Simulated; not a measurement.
**Formation energy and levels of the complex V_Zr-V_O in ZrO2 (Pca2_1)**

Charge states of V_Zr-V_O in ZrO2 (Pca2_1), set against the band edges. Model: a cell of 96 host atoms with 1 Zr and 1 O taken out.

Calculated with an electronic-structure code; place-levels on PBEsol runs: charge-transition levels and formation energies with image-charge correction and potential alignment at the atomic sites; PAW set soft_1.

## (1) Set-up

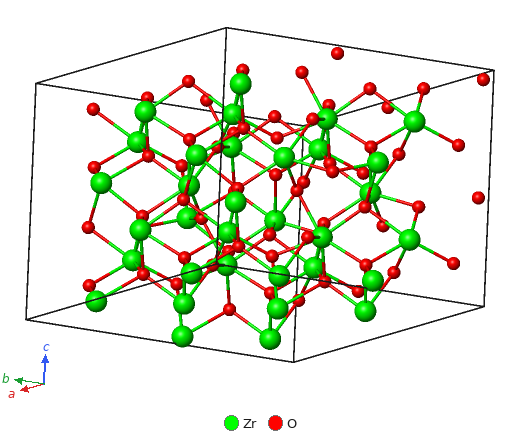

The cell as given, from a free direction (zirconium green, oxygen red). Bonds to atoms that aren't drawn are left out. Some periodic images of atoms are drawn too.

The cell holds 94 atoms: 31 Zr and 63 O. Cell: a = 10.514 Å, b = 11.386 Å, c = 10.141 Å, α = 90.0°, β = 90.0°, γ = 62.5°. It derives from ZrO2 (space group Pca2_1). Nearest the centre at fractional (0.550, 0.451, 0.589): O42 at 2.23 Å, O91 at 2.34 Å, O36 at 2.39 Å, O86 at 2.63 Å, O93 at 2.82 Å, Zr4 at 2.86 Å, O84 at 2.87 Å, Zr77 at 2.89 Å.

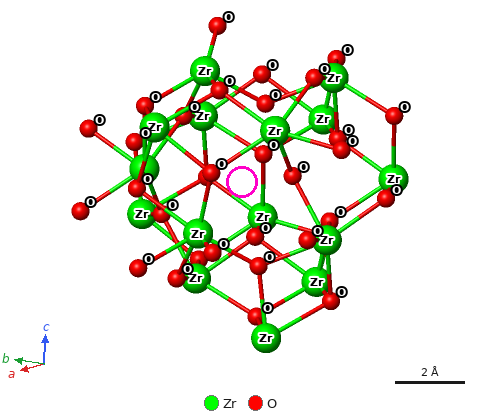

The atoms within 5 Å of the centre. A ring marks the centre wherever it is empty.

Known beforehand: the electronic dielectric constant, (5.41, 5.73, 5.43), and the static one, (22.67, 29.02, 27.41), from a response run on this crystal (DFPT, PBEsol) at that run's own cell.

The cell's shortest repeat is 10.1 Å.

## (2) Charge states

A transition level is the Fermi level at which two charge states cost the same, so each charge needs its own total energy, at its own relaxed structure.

Each atom starts 0.05 Å or so off its site in a random direction. Forces are taken at one point at (¼, ¼, ¼). The cell holds 3 electrons more than the neutral one, with a uniform background that keeps it neutral on the whole. The electron count is odd, so at least one spin is unpaired; this run locks the moment at 1 μB.

The sampling was tested on the host first: at the k-points planned (1x1x1 shifted 0.25 0.25 0.25) its energy lies 0.000 eV an atom from the dense-mesh value, under the bound of 0.02 eV set for this test; that bounds the host's error, not the defect's.

One of the inputs; charge, spin and start change from state to state.

Contents of qm3_M1.relax/input.yaml:

```yaml
crystal:
  lattice:
    - [5.25687232, 0.0, 0.0]
    - [5.25687232, 10.1001496, 0.0]
    - [0.0, 0.0, 5.07055471]
  atoms:
    - { symbol: Zr, position: [0.16486166, 0.86641349, 0.74732522] }
    - { symbol: Zr, position: [0.66486166, 0.36641349, 0.74732522] }
    - { symbol: Zr, position: [0.39768863, 0.13358651, 0.74732522] }
    - { symbol: Zr, position: [0.89768863, 0.63358651, 0.74732522] }
    - { symbol: Zr, position: [0.33513834, 0.63358651, 0.24732522] }
    - { symbol: Zr, position: [0.83513834, 0.13358651, 0.24732522] }
    - { symbol: Zr, position: [0.10231137, 0.36641349, 0.24732522] }
    - { symbol: Zr, position: [0.60231137, 0.86641349, 0.24732522] }
    - { symbol: O, position: [0.500915, 0.73094175, 0.50007719] }
    - { symbol: O, position: [1.000915, 0.23094175, 0.50007719] }
    - { symbol: O, position: [0.40211746, 0.96502243, 0.60859858] }
    - { symbol: O, position: [0.90211746, 0.46502243, 0.60859858] }
    - { symbol: O, position: [0.33216231, 0.53497757, 0.60859858] }
    - { symbol: O, position: [0.83216231, 0.03497757, 0.60859858] }
    - { symbol: O, position: [0.4627985, 0.26905825, 0.50007719] }
    - { symbol: O, position: [0.9627985, 0.76905825, 0.50007719] }
    - { symbol: O, position: [0.16783769, 0.96502243, 0.10859858] }
    - { symbol: O, position: [0.66783769, 0.46502243, 0.10859858] }
    - { symbol: O, position: [-0.000915, 0.76905825, 7.719e-05] }
    - { symbol: O, position: [0.499085, 0.26905825, 7.719e-05] }
    - { symbol: O, position: [0.09788254, 0.53497757, 0.10859858] }
    - { symbol: O, position: [0.59788254, 0.03497757, 0.10859858] }
    - { symbol: O, position: [0.0372015, 0.23094175, 7.719e-05] }
    - { symbol: O, position: [0.5372015, 0.73094175, 7.719e-05] }
  supercell: [2, 1, 2]
  defects: [{ vacancy: 78 }, { vacancy: 92 }]
total_charge: -3
basis:
  ecutwfc: 420
  xc_grid: 2
hamiltonian:
  xc: pbesol
  pseudopotentials: { kind: paw, paw: { folder: soft_1 }, xc_functional: pbe }
kpoints:
  mp_grid: { grid: [1, 1, 1], shift: [0.25, 0.25, 0.25] }
magnetization:
  spin_polarized: true
  initial_magnetization: 1
  spin_locking: { lock_magnetization: hard }
scf:
  occupations: { method: fixed }
  max_iter: 60
output:
  forces: true
  charged_corrections:
    epsilon: [5.41, 5.73, 5.43]
    static_epsilon: [22.67, 29.02, 27.41]
    defect_position: [0.550048, 0.450696, 0.588981]
relax:
  f_tol: 0.02
  max_steps: 80
  random_displacement: { amplitude: 0.05, seed: 7929 }
checkpoint:
  write: "../qm3_M1.relax.run"
  compress: false
  write_wavefunctions: true
  write_every: 100000
```

On the command line:

```bash
> dft run input.yaml --threads 4 --pin off --max-ram 15073MiB --backend cpu --events-out ev --progress --plain --runs-dir out
```

Defect states can disperse in a cell of this size, so the energy is taken again at a 2×2×2 shifted mesh, on the relaxed structure.

The run of this state that the levels use, under PBEsol:

Contents of qm3_M1.point/input.yaml:

```yaml
crystal:
  checkpoint: "../qm3_M1.relax.run"
  host: checkpoint
total_charge: -3
basis:
  ecutwfc: 420
  xc_grid: 2
hamiltonian:
  xc: pbesol
  pseudopotentials: { kind: paw, paw: { folder: soft_1 }, xc_functional: pbe }
kpoints:
  mp_grid: { grid: [2, 2, 2], shift: [0.5, 0.5, 0.5] }
magnetization:
  spin_polarized: true
  initial_magnetization: 1
  spin_locking: { lock_magnetization: hard }
scf:
  occupations: { method: fermi_dirac, width: 0.01 }
  max_iter: 60
output:
  forces: true
  eigenvalues: true
  charged_corrections:
    epsilon: [5.41, 5.73, 5.43]
    static_epsilon: [22.67, 29.02, 27.41]
    defect_position: [0.550048, 0.450696, 0.588981]
  eigenstates: { localisation: true }
  populations: true
  efg: {}
checkpoint:
  read: "../qm3_M1.relax.run"
  write: "../qm3_M1.point.run"
  compress: false
  write_wavefunctions: false
  write_every: 100000
```

Relaxations under PBEsol at one point at (¼, ¼, ¼); times on 4 threads of Arm Neoverse V2, shared host:

```tsv
charge	moment (μB)	occupations	outcome	steps	largest displacement against the far atoms (Å)	time
−3	1	fixed	converged	7	0.54	5.4 min
−2	0	fixed	converged	8	0.60	3.3 min
−2	2	fixed	converged	14	0.80	14 min
−1	1	fixed	converged	14	0.83	14 min
0	0	fixed	converged	17	1.13	8.8 min
0	2	fixed	converged	12	0.83	15 min
+1	1	fixed	converged	11	0.84	17 min
```

Single points under PBEsol at a 2×2×2 shifted mesh; times on 4 threads of Arm Neoverse V2, shared host:

```tsv
charge	moment (μB)	occupations	outcome	time
−3	1	fermi-dirac	converged	7 min
−2	0	fermi-dirac	converged	3.4 min
−2	2	fermi-dirac	converged	7 min
−1	1	fermi-dirac	converged	5.3 min
0	0	fermi-dirac	converged	3.1 min
0	2	fermi-dirac	converged	7.6 min
+1	1	fermi-dirac	converged	6.7 min
```

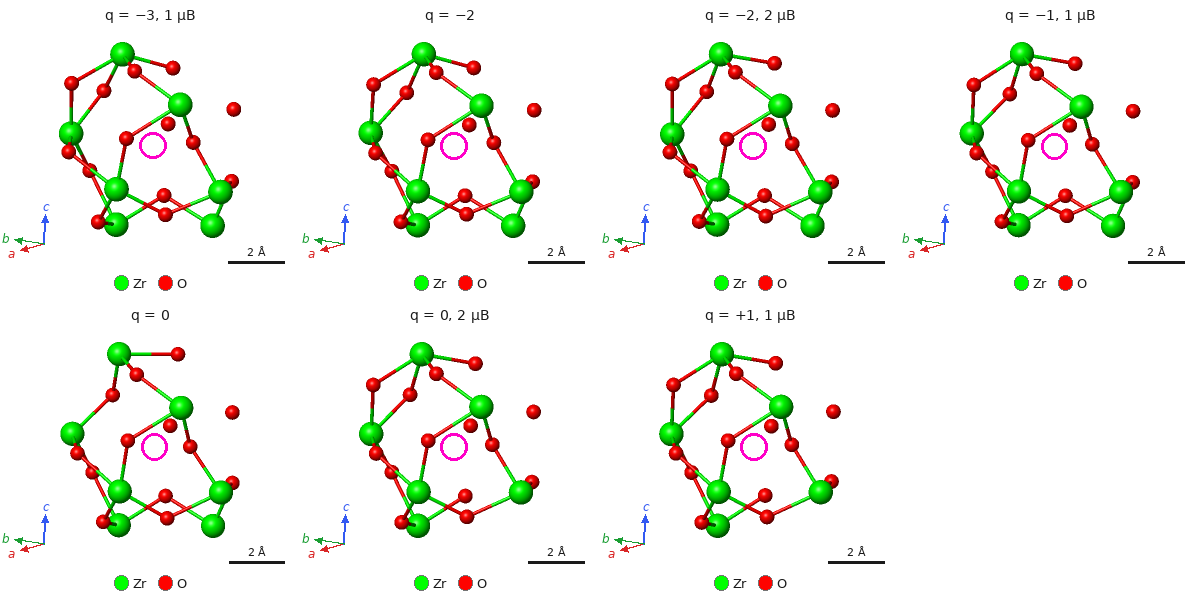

The structures near the centre after relaxation with PBEsol, by charge. A ring marks the centre wherever it is empty. Bonds to atoms that aren't drawn are left out.

Distances (Å) from the ideal centre to the nearest atoms after relaxation with PBEsol:

```tsv
charge	moment (μB)	1.	2.	3.	4.	5.	6.
−3	1	O 2.29	O 2.55	O 2.71	O 2.88	O 2.92	Zr 2.95
−2	0	O 2.25	O 2.54	O 2.71	O 2.85	O 2.92	O 2.95
−2	2	O 2.25	O 2.54	O 2.71	O 2.86	Zr 2.95	Zr 2.97
−1	1	O 2.21	O 2.54	O 2.71	O 2.77	O 2.96	Zr 3.03
0	0	O 2.17	O 2.53	O 2.68	O 2.71	O 2.97	Zr 3.01
0	2	O 2.21	O 2.53	O 2.72	O 2.74	O 2.97	Zr 3.03
+1	1	O 2.20	O 2.50	O 2.69	O 2.76	O 2.98	Zr 3.03
```

[end of part 1 of 2]

[Logs are printed without paths, hosts, clocks, repeated set-up lines and the standing remarks that a program may print on its own settings, such as how far it seeks lower states.]

[Hosts, paths, dates, database ids (printed as entryN), source tags and the programs' standing remarks are cut or masked in the printed files.]

[Where a table of states has a column of steps, it counts the stored structures, which are thinned; the runs took as many ionic steps or more.]

[A defect's name tells the site on which it was built; relaxed atoms can leave that site.]

[For some hosts the program warned that the k-mesh of the response run may be too coarse for force constants and the static dielectric constant; such warnings are not shown here.]
